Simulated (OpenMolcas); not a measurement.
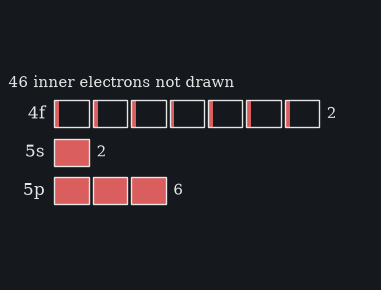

The outer shells of the leading configuration of the lowest level: a box for each of the 2l + 1 orbitals, shaded by the share of the shell that is filled, with the electron count at the right.

# Multiconfigurational calculation, with input and output: Pr³⁺

System: Pr³⁺, among 6 point charges of −1.5 e at 3.24 Å, trigonal antiprism (D3d), axial distortion 0.98, whose field is part of the energies.
Method: state-averaged SS-CASPT2, IPEA shift 0.25, imaginary shift 0.1 hartree, closed shells 5s 5p correlated, active space 2 electrons in the shell 4f, basis ANO-RCC-VDZP, DKH2 scalar Hamiltonian, spin-orbit coupling by RASSI with atomic mean-field integrals (OpenMolcas).

## The input
```
&GATEWAY
Coord
1

Pr 0.0 0.0 0.0
Basis=ANO-RCC-VDZP
Group=XYZ
NoMove
AngMom=0.0 0.0 0.0
AMFI
XField
3 Angstrom 0
0.000000 2.609228 1.920815 -1.500000
2.259657 -1.304614 1.920815 -1.500000
2.259657 1.304614 -1.920815 -1.500000
&SEWARD
&RASSCF
FileOrb=start.orb
Symmetry=1
Spin=3
nActEl=2 0 0
Inactive=15 12
Ras2=0 7
CIRoot=21 21 1
SDav=21
CIMx=300
Iter=120 100
PrWF=0.3
OrbListing=Nothing
MaxOrb=0
>>> COPY $Project.JobIph JOB001
&RASSCF
FileOrb=start.orb
Symmetry=1
Spin=1
nActEl=2 0 0
Inactive=15 12
Ras2=0 7
CIRoot=28 28 1
SDav=28
CIMx=300
Iter=120 100
PrWF=0.3
OrbListing=Nothing
MaxOrb=0
CIOnly
>>> COPY $Project.JobIph JOB002
&RASSI
NrOfJobIphs=2 21 27
1 2 3 4 5 6 7 8 9 10 11 12 13 14 15 16 17 18 19 20 21
1 2 3 4 5 6 7 8 9 10 11 12 13 14 15 16 17 18 19 20 21 22 23 24 25 26 27
IphNames
JOB001
JOB002
EJob
SpinOrbit
DIPRint=1.0
SOCoupling=1000.0
Subsets=2
Property=9
'ANGMOM' 1 'ANGMOM' 2 'ANGMOM' 3 'MLTPL  1' 1 'MLTPL  1' 2 'MLTPL  1' 3
'AMFI' 1 'AMFI' 2 'AMFI' 3
SOProperty=3
'ANGMOM' 1 'ANGMOM' 2 'ANGMOM' 3
>>> COPY JOB001 $Project.JobIph
&CASPT2
Multistate=21 1 2 3 4 5 6 7 8 9 10 11 12 13 14 15 16 17 18 19 20 21
NoMult
Frozen=14 9
IPEA=0.25
Imaginary=0.1
MaxIter=60
WThr=0.0 0.3 0.05
PrWF=0.5
NoMix
>>> COPY JOB002 $Project.JobIph
&CASPT2
Multistate=27 1 2 3 4 5 6 7 8 9 10 11 12 13 14 15 16 17 18 19 20 21 22
23 24 25 26 27
NoMult
Frozen=14 9
IPEA=0.25
Imaginary=0.1
MaxIter=60
WThr=0.0 0.3 0.05
PrWF=0.5
NoMix
```

The file start.orb holds starting orbitals from an earlier step. A driver script formed the levels outside the program, from RASSI's spin-orbit matrix and the CASPT2 energies (for multi-state variants, the effective Hamiltonian), averaged over the components of each term or state. The log and the time are those of the CASPT2 step.

## Log (extracts)
```
--- CASPT2 ---
Orbital specifications:
      -----------------------

      Symmetry species                           1   2
                                                ag  au
      Frozen orbitals                           14   9
      Inactive orbitals                          1   3
      Active orbitals                            0   7
      Secondary orbitals                        21  13
      Deleted orbitals                           0   0
      Number of basis functions                 36  32
Type of calculation                        SS-CASPT2
      Fock operator                              state-specific
      IPEA shift                                 0.25
      Real shift                                 0.00
      Imaginary shift                            0.10
      The input orbitals will be transformed to quasi-canonical
Reference energy:       -9232.8953233522
      E2 (Non-variational):      -0.2009037636
      Shift correction:          -0.0002022541
      E2 (Variational):          -0.2011060177
      Total energy:           -9233.0964293699
      Residual norm:              0.0000004575
      Reference weight:           0.94269
      Contributions to the CASPT2 correlation energy
      Active & Virtual Only:         -0.0033896418
      One Inactive Excited:          -0.0514726373
      Two Inactive Excited:          -0.1460414845
Reference energy:       -9232.8953233520
      E2 (Non-variational):      -0.2010005701
      Shift correction:          -0.0002028300
      E2 (Variational):          -0.2012034001
      Total energy:           -9233.0965267521
      Residual norm:              0.0000004552
      Reference weight:           0.94262
      Contributions to the CASPT2 correlation energy
      Active & Virtual Only:         -0.0033896478
      One Inactive Excited:          -0.0515682650
      Two Inactive Excited:          -0.1460426572
::    CASPT2 Root  1     Total energy:  -9233.09642937
::    CASPT2 Root  2     Total energy:  -9233.09652675
::    CASPT2 Root  3     Total energy:  -9233.09636274
::    CASPT2 Root  4     Total energy:  -9233.09628572
::    CASPT2 Root  5     Total energy:  -9233.09614312
::    CASPT2 Root  6     Total energy:  -9233.09576193
::    CASPT2 Root  7     Total energy:  -9233.09575309
::    CASPT2 Root  8     Total energy:  -9233.09587123
::    CASPT2 Root  9     Total energy:  -9233.09573326
::    CASPT2 Root 10     Total energy:  -9233.09558737
::    CASPT2 Root 11     Total energy:  -9233.09547423
::    CASPT2 Root 12     Total energy:  -9233.07361212
::    CASPT2 Root 13     Total energy:  -9233.07361903
::    CASPT2 Root 14     Total energy:  -9233.07396913
::    CASPT2 Root 15     Total energy:  -9233.07412824
::    CASPT2 Root 16     Total energy:  -9233.07417132
::    CASPT2 Root 17     Total energy:  -9233.07420917
::    CASPT2 Root 18     Total energy:  -9233.07453795
::    CASPT2 Root 19     Total energy:  -9232.98777294
::    CASPT2 Root 20     Total energy:  -9232.98755496
::    CASPT2 Root 21     Total energy:  -9232.98763835
--- CASPT2 ---
Orbital specifications:
      -----------------------

      Symmetry species                           1   2
                                                ag  au
      Frozen orbitals                           14   9
      Inactive orbitals                          1   3
      Active orbitals                            0   7
      Secondary orbitals                        21  13
      Deleted orbitals                           0   0
      Number of basis functions                 36  32
Type of calculation                        SS-CASPT2
      Fock operator                              state-specific
      IPEA shift                                 0.25
      Real shift                                 0.00
      Imaginary shift                            0.10
      The input orbitals will be transformed to quasi-canonical
Reference energy:       -9232.8642343676
      E2 (Non-variational):      -0.2010927447
      Shift correction:          -0.0002374620
      E2 (Variational):          -0.2013302067
      Total energy:           -9233.0655645743
      Residual norm:              0.0000000828
      Reference weight:           0.94183
      Contributions to the CASPT2 correlation energy
      Active & Virtual Only:         -0.0055730614
      One Inactive Excited:          -0.0495598551
      Two Inactive Excited:          -0.1459598282
Reference energy:       -9232.8641330294
      E2 (Non-variational):      -0.2013520247
      Shift correction:          -0.0002392085
      E2 (Variational):          -0.2015912332
      Total energy:           -9233.0657242626
      Residual norm:              0.0000001201
      Reference weight:           0.94170
      Contributions to the CASPT2 correlation energy
      Active & Virtual Only:         -0.0055440785
      One Inactive Excited:          -0.0498262526
      Two Inactive Excited:          -0.1459816936
::    CASPT2 Root  1     Total energy:  -9233.06556457
::    CASPT2 Root  2     Total energy:  -9233.06572426
::    CASPT2 Root  3     Total energy:  -9233.06618381
::    CASPT2 Root  4     Total energy:  -9233.06622654
::    CASPT2 Root  5     Total energy:  -9233.06556253
::    CASPT2 Root  6     Total energy:  -9233.06562202
::    CASPT2 Root  7     Total energy:  -9233.06541802
::    CASPT2 Root  8     Total energy:  -9233.06539923
::    CASPT2 Root  9     Total energy:  -9233.06549999
::    CASPT2 Root 10     Total energy:  -9233.01511578
::    CASPT2 Root 11     Total energy:  -9233.01526796
::    CASPT2 Root 12     Total energy:  -9233.01547521
::    CASPT2 Root 13     Total energy:  -9233.01455965
::    CASPT2 Root 14     Total energy:  -9233.01454269
::    CASPT2 Root 15     Total energy:  -9232.98667006
::    CASPT2 Root 16     Total energy:  -9232.98678317
::    CASPT2 Root 17     Total energy:  -9232.98981056
::    CASPT2 Root 18     Total energy:  -9232.98969512
::    CASPT2 Root 19     Total energy:  -9232.98891594
::    CASPT2 Root 20     Total energy:  -9232.98910425
::    CASPT2 Root 21     Total energy:  -9232.98885318
::    CASPT2 Root 22     Total energy:  -9232.98927925
::    CASPT2 Root 23     Total energy:  -9232.98811658
::    CASPT2 Root 24     Total energy:  -9232.98822503
::    CASPT2 Root 25     Total energy:  -9232.98753854
::    CASPT2 Root 26     Total energy:  -9232.98750489
::    CASPT2 Root 27     Total energy:  -9232.98819771
```

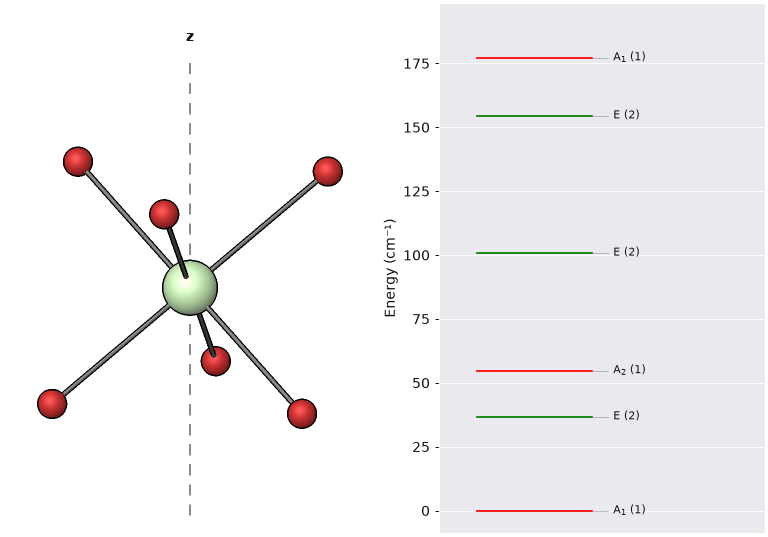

Pr³⁺ (4f²) among 6 point charges of −1.5 e at 3.24 Å, arranged as: trigonal antiprism (D3d), axial distortion 0.98, with its levels. Labels give the representation in O, Td, D4 or D3 as the site allows (double group for half-integer spin) where it could be assigned and, in brackets, the degeneracy; spin-free states, where drawn, share the zero of the spin-orbit levels. The ground level is A₁, non-degenerate, 97 % from states of spin multiplicity 3 (of the 28 states of multiplicity 1, 27 enter the spin-orbit step), effective J = 4.00, with |mJ| = 3 the largest share (85 %). The next level lies at 37 cm⁻¹ (E). The lowest J multiplet spreads over 177 cm⁻¹.

## Results in brief

```tsv
quantity	value
outcome	converged
energy of the lowest spin-free term	−9233.09648 hartree
energy of the lowest spin-orbit level	−9233.10868 hartree
CASPT2 correlation energy	−0.2012 hartree
largest spread among components of a term	45.5 cm⁻¹
lowest reference weight	0.926
hardware	1 CPU thread, shared host
wall time	11 s
```

## Notes

To bear in mind: point charges have no covalency.
